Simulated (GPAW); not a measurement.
# Reflectivity of MgS

Niningerite (MgS), cubic, space group Fm3̄m (No. 225), with a = 5.127 Å. GPAW computed the response with LDA, with local fields in the random-phase approximation (RPA), on a mesh of 16 × 16 × 16 k-points, with Lorentzian lines of 0.20 eV full width, widened afterwards by a Gaussian of 0.40 eV to dampen the ripples of the k-mesh. The curve follows from the dielectric function.

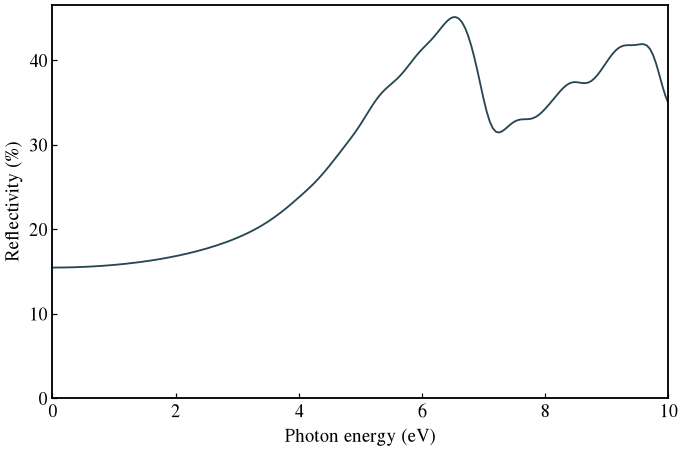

At normal incidence a surface in air reflects 16.8 % of light of 2.0 eV. In the range shown reflectivity peaks at 6.6 eV with 45 %.

Weak waves in the curves can still stem from the k-mesh. Excitons, which would raise the index near the gap, are left out. The smallest gap of all, 2.66 eV on the mesh, is indirect; the weak absorption that sets in there needs phonons and is missing here. Since LDA tends to underestimate gaps, a measured index is probably lower.

Wall times in the study that this comes from, which may hold more runs than are used here (GPAW, LDA, MgS, 2 atoms, cutoff 450 eV), all on 1 thread of Arm Neoverse V2, shared host:

| run | k-mesh | local-field cutoff | wall time |
| --- | --- | --- | --- |
| SCF | 8×8×8 | – | 5.3 s |
| states at fixed density | 16×16×16 | – | 56 s |
| dielectric function | 16×16×16 | 60 eV | 10 s |

Each time is that of one step. Some steps read the files of earlier runs, which need not all be listed here.
